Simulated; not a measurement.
# Heat carried by phonons in Ac2O3 (P-3m1), part 2 of 3

How well does the lattice of Ac2O3 conduct heat?

DFT LDA, scalar-relativistic, plane waves, PAW.

So far. Step 5 (Relaxing at the given volume, occupations fixed): The static pressure at this volume is -4.6 GPa, so this functional's own equilibrium cell is smaller.

The database entry behind the starting cell is an old determination (1949), so it need not match the best structure at ambient conditions.

### 6. A first look at the harmonic spectrum

Third-order constants cost many supercell runs, so a linear-response run first checks that the crystal is harmonically stable.

File input.yaml:

```yaml
crystal:
  lattice:
    - [4.0727372465, 0.0, 0.0]
    - [-2.0363686233, 3.5270939184, 0.0]
    - [0.0, 0.0, 6.3224891226]
  atoms:
    - { symbol: Ac, position: [0.3333333333, 0.6666666667, 0.2469466734] }
    - { symbol: Ac, position: [0.6666666667, 0.3333333333, 0.7530533266] }
    - { symbol: O, position: [0.0, 0.0, 0.0] }
    - { symbol: O, position: [0.3333333333, 0.6666666667, 0.642573608] }
    - { symbol: O, position: [0.6666666667, 0.3333333333, 0.357426392] }
kpoints:
  mp_grid: { grid: [6, 6, 4] }
hamiltonian:
  xc: lda
scf:
  occupations: { method: fixed }
output:
  eigenvalues: true
phonons:
  method: dfpt
  dielectric: true
  rigid_motions: translations
  qmesh: [3, 3, 2]
  temperatures: { t_max: 400, t_step: 50 }
  qpath:
    path:
      - [[0.0, 0.0, 0.0], [0.5, 0.0, 0.0], [0.33333333, 0.33333333, 0.0], [0.0, 0.0, 0.0], [0.0, 0.0, 0.5], [0.5, 0.0, 0.5], [0.33333333, 0.33333333, 0.5], [0.0, 0.0, 0.5]]
      - [[0.5, 0.0, 0.5], [0.5, 0.0, 0.0]]
      - [[0.33333333, 0.33333333, 0.0], [0.33333333, 0.33333333, 0.5]]
    npoints: 10
```

Command:

```bash
dft run input.yaml --threads 18 --pin off --max-ram 92160MiB --backend cuda --events-out ev --progress --plain --runs-dir out
```

Numbers of over 12 decimals in the logs are rounded to 6 here.

The log of the run:

```text
Warning: phonons: the dynamical matrix that this run interpolates holds no multipole term above the dipole-dipole one, and a site of this crystal is no centre of inversion, so its interpolated transverse optical and acoustic branches and sound speeds can stay off near Gamma, and the density of states and the thermodynamics with them. What a run solves at a wave vector of phonons.qpoints, Gamma apart, where the deck admits one, is free of this, and under fd what a larger phonons.supercell samples
[...]
Crystal: 5 atoms, lattice volume = 90.822 Å³
Basis set: ecut = 590 eV, 2917 PW (Γ), exchange–correlation on 80×80×120 points (8 copies of the dense FFT grid, shifted against one another)
Bands: 36, of which v1, the nominal top of the filled ones, is band 30 counted from 1 (29 counted from 0)
Symmetry: 12 space group operations
k-points: 47 of 144 (irreducible under 2 space group operations, time reversal used)
[...]
SCF iter   1: F=—  HF=-33029.909673 eV  |F-HF|=—  |Δ(HF+E_count)|=         —  Δρ=9.69e-2  dr2=8.61e0  ethr=3.10e-3  ⟨swp⟩=6.2  Hψ=8290  notcnv=0  defer=163
[...]
SCF iter   2: F=—  HF=-33028.175605 eV  |F-HF|=—  |Δ(HF+E_count)|=    1.73e0  Δρ=4.22e-2  dr2=1.92e0  ethr=3.10e-3  ⟨swp⟩=4.0  Hψ=3573  notcnv=0  defer=162
[...]
SCF iter  12: F=-33027.617018 eV  HF=-33027.617018 eV  |F-HF|=0.00e0  |Δ(HF+E_count)|=  7.28e-12  Δρ=8.31e-8  dr2=4.80e-12  ethr=1.00e-12  ⟨swp⟩=20.5  Hψ=14475  notcnv=0
SCF 1 converged in 12 iterations: F = -33027.617018 eV  dr2 = 4.80e-12
[...]
NSCF: frozen V_eff on 24 k-points, pencils in batches of 32, up to order 144
[...]
NSCF: frozen V_eff on 24 k-points
[...]
DFPT response loops at q = (0, 0, 0) (fractional): preconditioner auto → Resta (q_TF=auto, 2.546 Å⁻¹)  ε∞=4.2 (no band partly filled); β = 1.00, the filter's whole step (`scf.mixing.beta` (0.50) is not read by the response loops at its default; to damp them type it under 1.00, their step now; it binds the ground state too); Anderson in place of MSR1; while a model of the screening serves, it and β = 1 on shorter waves in the place of filter and β
[...]
DFPT response loops at Γ: preconditioner auto → Resta (q_TF=auto, 2.546 Å⁻¹)  ε∞=4.2 (no band partly filled); β = 1.00, the filter's whole step (`scf.mixing.beta` (0.50) is not read by the response loops at its default; to damp them type it under 1.00, their step now; it binds the ground state too); Broyden in place of MSR1
[...]
SCF 1 converged in 3 iterations: F = -33027.592376 eV  dr2 = 7.94e-8
[...]
SCF converged after 12 iterations
[...]
site 1:
         4.05532    0.00000    0.00000
         0.00000    4.05532   -0.00000
         0.00000   -0.00000    3.84885
    site 2:
        -2.68909   -0.00000   -0.00000
        -0.00000   -2.68909    0.00000
        -0.00000    0.00000   -2.51391
    site 3:
        -2.71078   -0.00000   -0.00000
        -0.00000   -2.71078    0.00000
        -0.00000    0.00000   -2.59189
    site 4:
        -2.71078   -0.00000   -0.00000
        -0.00000   -2.71078    0.00000
        -0.00000    0.00000   -2.59189
  Z* charge neutrality: 8.219e-4 e pre-enforcement
  solved inside a basis spanned on kpoints, on 6×6×4 k-points, its susceptibility summed on 10×10×6: ε∞ is read to err by 1.1e-2, Z* by 2.3e-2 e (field_mesh: kpoints solves on kpoints); Z* is corrected for what the basis lacks
  optical modes at Γ without the LO–TO term, one row a degenerate level:
      ω (cm⁻¹)  modes    IR ((D/Å)²/amu)
         77.67      2             0.0000
        148.13      1             0.0000
        150.74      2            41.1343
        167.88      1            27.6091
        339.67      2            28.7911
        363.36      1             0.0000
        370.79      2             0.0000
        411.00      1             3.8894
  optical modes at Γ + LO–TO along q̂ = [1.0000, 0.0000, 0.0000]:
      ω (cm⁻¹)  modes    IR ((D/Å)²/amu)
         77.67      2             0.0000
        148.13      1             0.0000
        150.74      1            20.5671
        167.88      1            27.6091
        255.85      1             2.1824
        339.67      1            14.3956
        363.36      1             0.0000
        370.79      2             0.0000
        411.00      1             3.8894
        503.93      1            32.7803
  optical modes at Γ + LO–TO along q̂ = [0.0000, 1.0000, 0.0000]:
      ω (cm⁻¹)  modes    IR ((D/Å)²/amu)
         77.67      2             0.0000
        148.13      1             0.0000
        150.74      1            20.5671
        167.88      1            27.6091
        255.85      1             2.1824
        339.67      1            14.3956
        363.36      1             0.0000
        370.79      2             0.0000
        411.00      1             3.8894
        503.93      1            32.7803
  optical modes at Γ + LO–TO along q̂ = [0.0000, 0.0000, 1.0000]:
      ω (cm⁻¹)  modes    IR ((D/Å)²/amu)
         77.67      2             0.0000
        148.13      1             0.0000
        150.74      2            41.1343
        339.67      2            28.7911
        353.54      1             7.7943
        363.36      1             0.0000
        370.79      2             0.0000
        481.96      1            23.7042
--- Phonons (arbitrary-q DFPT): 6 irreducible q on the 3×3×2 mesh ---
  q = [0.0000, 0.0000, 0.0000] (star 1, of the zone-centre solve; hermiticity 1.85e-10, symmetrization 9.21e-11): -0.00 -0.00 -0.00 77.67 77.67 148.13 150.74 150.74 167.88 339.67 339.67 363.36 370.79 370.79 411.00
  q = [0.0000, 0.0000, -0.5000] (star 1, 6 solved perturbations in 180 linear systems a pass and spin channel, the states on 24 of 144 k-point pairs; hermiticity 6.90e-9, symmetrization 3.45e-9): 43.08 43.08 69.77 69.77 70.88 119.81 151.43 151.43 331.14 331.14 357.05 363.82 376.98 376.98 482.68
[...]
sum rule: each row above includes the acoustic sum rule's correction from the zone centre's row sums; it moved no ω² by more than (1.03 cm⁻¹)²
  mesh force constants: q→R imaginary residual 0.00e0; ASR residual 2.427e-4 → 0.000e0 eV/Å²; symmetrization residual 1.243e-14 eV/Å²
  interpolated dispersion: 94 rows × 15 modes
  density of states and harmonic sums: on the 18×18×10 q-mesh, interpolated from the force constants of a 3×3×2 supercell (with the dipole–dipole term)
  largest difference from the sums on the solved wave vectors: F 1.19e-2 eV, S 4.48e-5 and C_V 1.35e-5 eV/K
  zero-point energy: 0.207933 eV/cell   skipped modes (ω ≤ 0): 3   left out of the sums: 6.17e-5 of the cell's modes: C_V's classical limit lies that fraction below 3 k_B per atom; for a crystal, a wire or a layer, F and S can be off by more, and a phonons.interpolated_qmesh denser along its periods is the remedy for the sampling
```

The job ended after 16 s (1 × NVIDIA GB200 with 18 threads of Arm Neoverse V2, shared host; peak memory 2.6 GiB).

This step gave:

```
lowest frequency on the path             : 0 cm⁻¹
zero-point energy                        : 0.2079 eV/cell
point group                              : -3m
highest frequency                        : 503.9 cm⁻¹
Debye temperature from the second moment : 488 K
```

LO-TO term included. Phonon branches along the path, in cm⁻¹:

| point | branch 1 | branch 2 | branch 3 | branch 4 | branch 12 | branch 13 | branch 14 | branch 15 |
| --- | --- | --- | --- | --- | --- | --- | --- | --- |
| Γ | 0 | 0 | 0 | 78 | 371 | 371 | 411 | 504 |
| M | 62 | 74 | 87 | 92 | 321 | 374 | 462 | 473 |
| K | 47 | 80 | 80 | 128 | 295 | 384 | 460 | 460 |
| Γ | 0 | 0 | 0 | 78 | 371 | 371 | 411 | 504 |
| A | 43 | 43 | 70 | 70 | 364 | 377 | 377 | 483 |
| L | 51 | 59 | 87 | 93 | 306 | 371 | 440 | 494 |
| H | 70 | 70 | 85 | 112 | 292 | 384 | 465 | 465 |
| A | 43 | 43 | 70 | 70 | 364 | 377 | 377 | 483 |
| jump to L | 51 | 59 | 87 | 93 | 306 | 371 | 440 | 494 |
| M | 62 | 74 | 87 | 92 | 321 | 374 | 462 | 473 |
| jump to K | 47 | 80 | 80 | 128 | 295 | 384 | 460 | 460 |
| H | 70 | 70 | 85 | 112 | 292 | 384 | 465 | 465 |

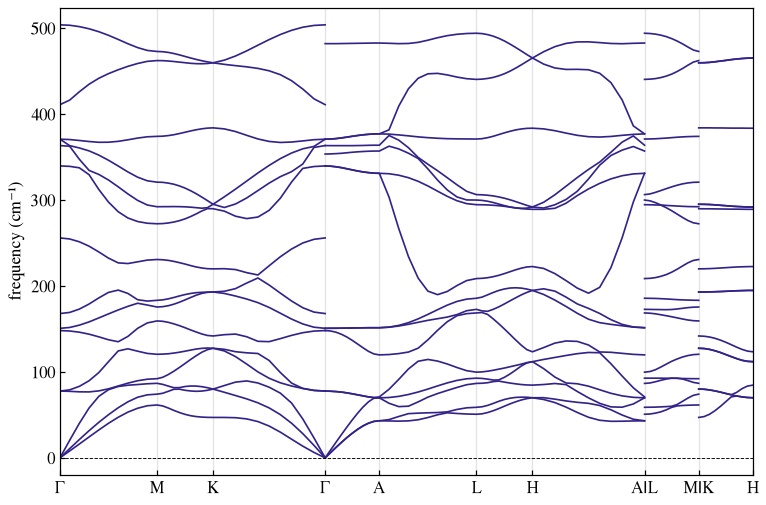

Phonon branches along the path.

The phonon density of states has structure finer than the step of the table below, so its rows give means over 50 cm⁻¹, whole bins alone (the curve runs from 2.5 to 502 cm⁻¹). Peaks (cm⁻¹: height): 57.5: 0.0835, 82.5: 0.0893, 192.5: 0.0643, 292.5: 0.0720, 372.5: 0.111, 452.5: 0.0578, 482.5: 0.0536.

Tetrahedra on 18 18 10, mean over bins of 5 cm⁻¹. Phonon density of states against wavenumber; means over each step:

| wavenumber (cm⁻¹) | phonon density of states (1/cm⁻¹/cell) |
| --- | --- |
| 50 | 0.0447 |
| 100 | 0.0523 |
| 150 | 0.0367 |
| 200 | 0.0409 |
| 250 | 0.00439 |
| 300 | 0.0425 |
| 350 | 0.0294 |
| 400 | 0.00908 |
| 450 | 0.0226 |

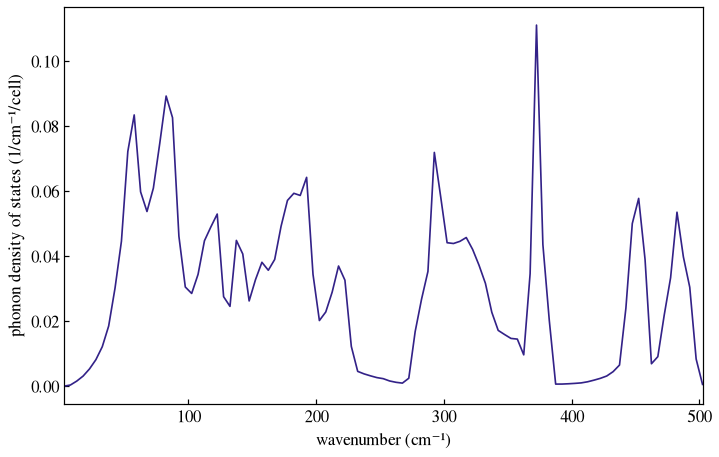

Phonon density of states, plotted against wavenumber.

Born charge (rows field, columns displacement) (e), principal values of the symmetric part by kind of site:

| atom | atoms with these values | low | middle | high | mean |
| --- | --- | --- | --- | --- | --- |
| Ac1 | 2 | 3.85 | 4.06 | 4.06 | 3.99 |
| O3 | 1 | -2.69 | -2.69 | -2.51 | -2.63 |
| O4 | 2 | -2.71 | -2.71 | -2.59 | -2.67 |

In full for O3:

```
-2.69  0.00  0.00
 0.00 -2.69  0.00
 0.00  0.00 -2.51
```

ε∞:

```
4.53 0.00 0.00
0.00 4.53 0.00
0.00 0.00 4.62
```

Transverse modes. Lines of the infrared spectrum (strongest = 100):

| position (cm⁻¹) | label | IR intensity ((D/A)^2/amu), degenerate modes summed, relative |
| --- | --- | --- |
| 78 | Eg | 0.0 |
| 148 | A1g | 0.0 |
| 151 | Eu | 100 |
| 168 | A2u | 67 |
| 340 | Eu | 70 |
| 363 | A1g | 0.0 |
| 371 | Eg | 0.0 |
| 411 | A2u | 9.5 |

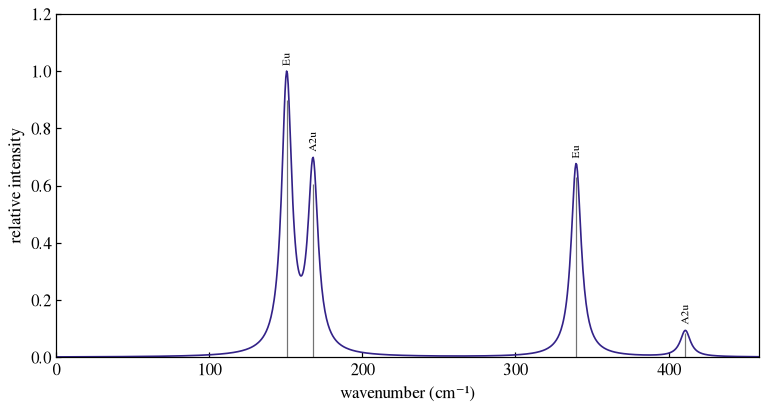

The infrared spectrum, broadened with Lorentzians of width 8 cm⁻¹; bars mark the lines.

Harmonic. Thermo, by row:

| T (K) | F_vib (meV/atom) | S (J/mol-atom/K) | C_V (J/mol-atom/K) |
| --- | --- | --- | --- |
| 0 | 41.59 | 0 | 0 |
| 50 | 40.9 | 3.993 | 6.71 |
| 100 | 37.08 | 10.7 | 12.93 |
| 150 | 29.92 | 16.78 | 17 |
| 200 | 19.83 | 22.04 | 19.53 |
| 250 | 7.2 | 26.58 | 21.11 |
| 300 | -7.62 | 30.53 | 22.11 |
| 350 | -24.35 | 33.99 | 22.78 |
| 400 | -42.78 | 37.06 | 23.24 |

No mode is imaginary beyond numerical noise at the solved wavevectors.

### 7. Third-order constants and the Boltzmann equation

Pairs of atoms inside the cutoff are displaced in a supercell, the forces give the cubic constants, and these give the three-phonon rates of the Boltzmann equation.

input.yaml: that of step 6 with these lines changed.

```diff
@@ -20,6 +20,5 @@
 phonons:
-  method: dfpt
+  method: fd
   dielectric: true
-  rigid_motions: translations
-  qmesh: [3, 3, 2]
+  supercell: [3, 3, 2]
   temperatures: { t_max: 400, t_step: 50 }
@@ -31 +30,6 @@
     npoints: 10
+  third_order: { supercell: [3, 3, 2], pair_cutoff: 4.022 }
+  lattice_thermal_conductivity:
+    qmesh: [15, 15, 9]
+    temperatures: [50.0, 100.0, 150.0, 200.0, 300.0, 400.0, 500.0, 600.0, 800.0, 1000.0]
+    isotope_mass_variance: [{ species: Ac, variance: 0.0 }, { species: O, variance: 3.359e-05 }]
```

The log of the run:

```text
[...]
Warning: phonons.dielectric: true without phonons.rigid_motions: the static dielectric tensor ε⁰ will be withheld (ε∞, Z* and the rows of modes are given); for a crystal or a slab, whose only rigid motions are the translations, set phonons.rigid_motions: translations
[...]
Crystal: 90 atoms, lattice volume = 1634.798 Å³
Basis set: ecut = 590 eV, 53235 PW (Γ)
Bands: 648, of which v1, the nominal top of the filled ones, is band 540 counted from 1 (539 counted from 0)
Symmetry: 216 space group operations
k-points: 4 of 8
[...]
SCF iter   1: F=—  HF=-594497.106299 eV  |F-HF|=—  |Δ(HF+E_count)|=         —  Δρ=4.78e-8  dr2=2.97e-11  ethr=1.00e-12  ⟨swp⟩=3.0  Hψ=6412  notcnv=0
[...]
SCF iter   2: F=-594497.106299 eV  HF=-594497.106299 eV  |F-HF|=0.00e0  |Δ(HF+E_count)|=  2.33e-10  Δρ=1.96e-8  dr2=5.67e-12  ethr=1.00e-12  ⟨swp⟩=4.0  Hψ=6442  notcnv=0
SCF 1 converged in 2 iterations: F = -594497.106299 eV  dr2 = 5.67e-12
[...]
Crystal: 5 atoms, lattice volume = 90.822 Å³
Basis set: ecut = 590 eV, 2917 PW (Γ), exchange–correlation on 80×80×120 points (8 copies of the dense FFT grid, shifted against one another)
Bands: 36, of which v1, the nominal top of the filled ones, is band 30 counted from 1 (29 counted from 0)
Symmetry: 12 space group operations
k-points: 47 of 144 (irreducible under 2 space group operations, time reversal used)
[...]
SCF iter   1: F=—  HF=-33027.617063 eV  |F-HF|=—  |Δ(HF+E_count)|=         —  Δρ=2.00e-7  dr2=3.06e-11  ethr=1.10e-8  ⟨swp⟩=5.0  Hψ=12094  notcnv=0  defer=185
[...]
SCF 2 converged in 2 iterations: F = -33027.617018 eV  dr2 = 9.09e-12
[...]
SCF 3 converged in 9 iterations: F = -594497.106290 eV  dr2 = 3.47e-12
[...]
-0.00000   -2.68916    0.00000
        -0.00000    0.00000   -2.51351
    site 3:
        -2.71062   -0.00000   -0.00000
        -0.00000   -2.71062    0.00000
        -0.00000    0.00000   -2.59201
    site 4:
        -2.71062   -0.00000   -0.00000
        -0.00000   -2.71062    0.00000
        -0.00000    0.00000   -2.59201
  Z* charge neutrality: 3.500e-5 e pre-enforcement
  k-mesh period / interband length: 25.3 Å / 1.57 Å = 16.12 at k = (0.0000, 0.0000, 0.0000), direct gap 3.664 eV — 14 or more, which is no proof of convergence
  optical modes at Γ without the LO–TO term, one row a degenerate level:
      ω (cm⁻¹)  modes    IR ((D/Å)²/amu)
         77.67      2             0.0000
        148.12      1             0.0000
        150.75      2            41.1342
        167.89      1            27.6063
        339.67      2            28.7871
        363.36      1             0.0000
        370.80      2             0.0000
        411.00      1             3.8909
  optical modes at Γ + LO–TO along q̂ = [1.0000, 0.0000, 0.0000]:
      ω (cm⁻¹)  modes    IR ((D/Å)²/amu)
         77.67      2             0.0000
        148.12      1             0.0000
        150.75      1            20.5671
        167.89      1            27.6063
        255.90      1             2.1762
        339.67      1            14.3936
        363.36      1             0.0000
        370.80      2             0.0000
        411.00      1             3.8909
        504.20      1            32.7845
  optical modes at Γ + LO–TO along q̂ = [0.0000, 1.0000, 0.0000]:
      ω (cm⁻¹)  modes    IR ((D/Å)²/amu)
         77.67      2             0.0000
        148.12      1             0.0000
        150.75      1            20.5671
        167.89      1            27.6063
        255.90      1             2.1762
        339.67      1            14.3936
        363.36      1             0.0000
        370.80      2             0.0000
        411.00      1             3.8909
        504.20      1            32.7845
  optical modes at Γ + LO–TO along q̂ = [0.0000, 0.0000, 1.0000]:
      ω (cm⁻¹)  modes    IR ((D/Å)²/amu)
         77.67      2             0.0000
        148.12      1             0.0000
        150.75      2            41.1342
        339.67      2            28.7871
        353.56      1             7.7825
        363.36      1             0.0000
        370.80      2             0.0000
        482.05      1            23.7148
[...]
--- Third-order force constants: 237 member SCFs in a 3×3×2 supercell (pair cutoff 4.022 Å, amplitude 0.03 Å, SCF threshold 1.00e-9 eV, Σ member SCF iterations 2160) ---
  symmetry images taken by loose's conditions (phonons.symmetry_images: auto; settled by the asymmetry read); asymmetry of the core-correction force 1.6e-8 eV/Å at the most on a site, 6.2e-7 eV/Å summed over every site of the supercell
  443 force-constant blocks with the first atom in the home cell, fitted with 207 parameters over 22 symmetry orbits; no atom triplet left out
  sum-rule residual: 1.770e0 → 2.409e-14 eV/Å³; symmetrization residual: 4.453e-2 eV/Å³; largest sum-rule correction relative to its orbit: 2.066e-1, on the orbit of the block of home site 0 with site 3 of cell (0, 0, -1) and site 0 of cell (0, 0, 0), whose norm before the correction was 1.522e0 eV/Å³
--- Lattice thermal conductivity: 15×15×9 mesh (211 irreducible points), tetrahedron method ---
  three-phonon and isotope scattering only; four-phonon, boundary and, in a metal, phonon-electron scattering are left out
  each conductivity is what the modes' populations carry and what the coherences between them add
  conductivity (a third of the tensor's trace), W/(m K), in the relaxation-time approximation and from the full solution:
       T (K)   relaxation time   full solution  iterations             ending  least Ritz value
       50.00           12.4176         12.7877           7          converged          6.864e-1
      100.00            5.7353          5.8833           7          converged          7.322e-1
      150.00            3.9629          4.0567           7          converged          7.437e-1
      200.00            3.0924          3.1614           7          converged          7.482e-1
      300.00            2.2096          2.2550           7          converged          7.515e-1
      400.00            1.7646          1.7985           7          converged          7.527e-1
      500.00            1.5000          1.5271           7          converged          7.533e-1
      600.00            1.3268          1.3494           7          converged          7.536e-1
      800.00            1.1174          1.1343           7          converged          7.539e-1
     1000.00            0.9976          1.0112           7          converged          7.540e-1
```

Wall time 9.8 min (1 × NVIDIA GB200 with 18 threads); peak memory 11 GiB.

This step gave:

| Property | Result |
| --- | --- |
| highest frequency | 504.2 cm⁻¹ |
| κ at 300 K (relaxation time) | 2.21 W/m/K |
| κ at 300 K (full solution) | 2.255 W/m/K |
| dipole term | run |
| mean free path at half of κ | 4.55 nm |
| share of κ above the three lowest branches | 0.422 |
| third-order blocks | 443 |
| periodic aliases dropped | 0 |
| largest relative sum-rule correction | 0.2066 |
| displaced cells, third order | 237 |

LO-TO term included. Phonon branches along the path, in cm⁻¹:

(Unchanged from step 6.)

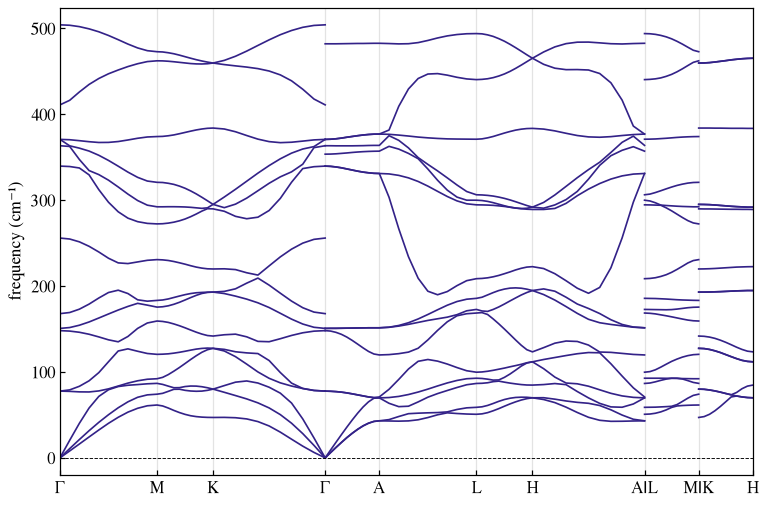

Phonon branches along the path.

W/m/K. Kappa, by row:

| T (K) | RTA xx | RTA yy | RTA zz | full xx | full yy | full zz | coherence part xx | coherence part yy | coherence part zz | ending | iterations | least Ritz value |
| --- | --- | --- | --- | --- | --- | --- | --- | --- | --- | --- | --- | --- |
| 50 | 12.96 | 12.96 | 11.33 | 13.42 | 13.42 | 11.52 | 0.0211 | 0.0211 | 0.01986 | converged | 7 | 0.686 |
| 100 | 6.116 | 6.116 | 4.973 | 6.288 | 6.288 | 5.073 | 0.05599 | 0.05599 | 0.06667 | converged | 7 | 0.732 |
| 150 | 4.274 | 4.274 | 3.341 | 4.381 | 4.381 | 3.408 | 0.09155 | 0.09155 | 0.1124 | converged | 7 | 0.744 |
| 200 | 3.349 | 3.349 | 2.58 | 3.427 | 3.427 | 2.629 | 0.1243 | 0.1243 | 0.1527 | converged | 7 | 0.748 |
| 300 | 2.391 | 2.391 | 1.847 | 2.443 | 2.443 | 1.879 | 0.1779 | 0.1779 | 0.2163 | converged | 7 | 0.752 |
| 400 | 1.901 | 1.901 | 1.493 | 1.94 | 1.94 | 1.516 | 0.2193 | 0.2193 | 0.2639 | converged | 7 | 0.753 |
| 500 | 1.606 | 1.606 | 1.287 | 1.638 | 1.638 | 1.306 | 0.2526 | 0.2526 | 0.3014 | converged | 7 | 0.753 |
| 600 | 1.413 | 1.413 | 1.155 | 1.439 | 1.439 | 1.17 | 0.2803 | 0.2803 | 0.3321 | converged | 7 | 0.754 |
| 800 | 1.177 | 1.177 | 0.9978 | 1.197 | 1.197 | 1.009 | 0.3245 | 0.3245 | 0.3797 | converged | 7 | 0.754 |
| 1000 | 1.042 | 1.042 | 0.9097 | 1.057 | 1.057 | 0.919 | 0.3582 | 0.3582 | 0.4147 | converged | 7 | 0.754 |

[end of part 2 of 3]

[Logs are printed without paths, hosts, clocks, repeated set-up lines and the standing remarks that a program may print on its own settings, such as how far it seeks lower states.]

[Hosts, paths, dates, database ids (printed as entryN), source tags and the programs' standing remarks are cut or masked in the printed files.]

[A step with changed settings may run another functional than the one named; its input shows which.]
